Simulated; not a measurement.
# HfS₂: electron bands

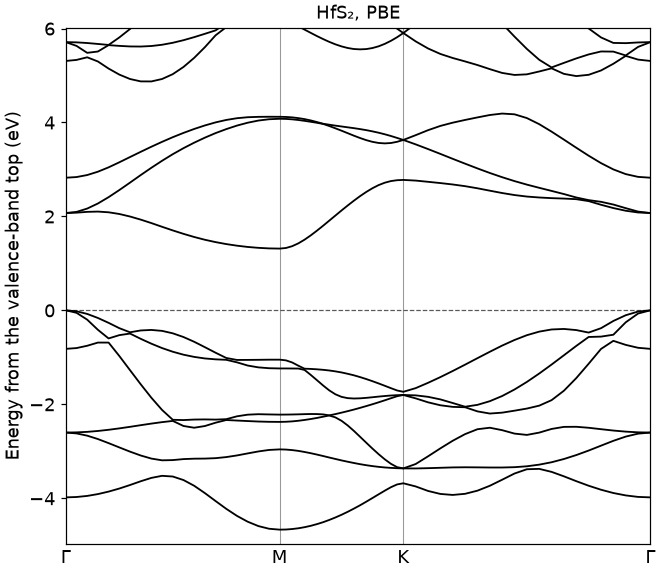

A single layer of HfS₂ with a hexagonal cell, 2.9 Å from its lowest to its highest nuclei; a = 3.654 Å in the plane. The bands below were taken from a PBE calculation by the program (a plane-wave cutoff of 420 eV and 7 × 7 × 1 k-points). Zero is the top of the valence band.

On the lines shown, the highest filled state is at Γ, the lowest empty one at M. The gap between them is 1.31 eV and indirect; the smallest vertical gap is 2.07 eV, at Γ. The top valence bands (6 of them) reach down to −4.7 eV. PBE as a rule gives too small a gap, so the measured one is probably larger. Spin–orbit coupling is left out.

Cost of the run (SCF and bands, PBE, HfS2, 3 atoms, k-mesh 7×7×1, cutoff 420 eV): 1.9 s of wall time on 4 threads of AMD EPYC 9R45 (Zen 5), shared host.
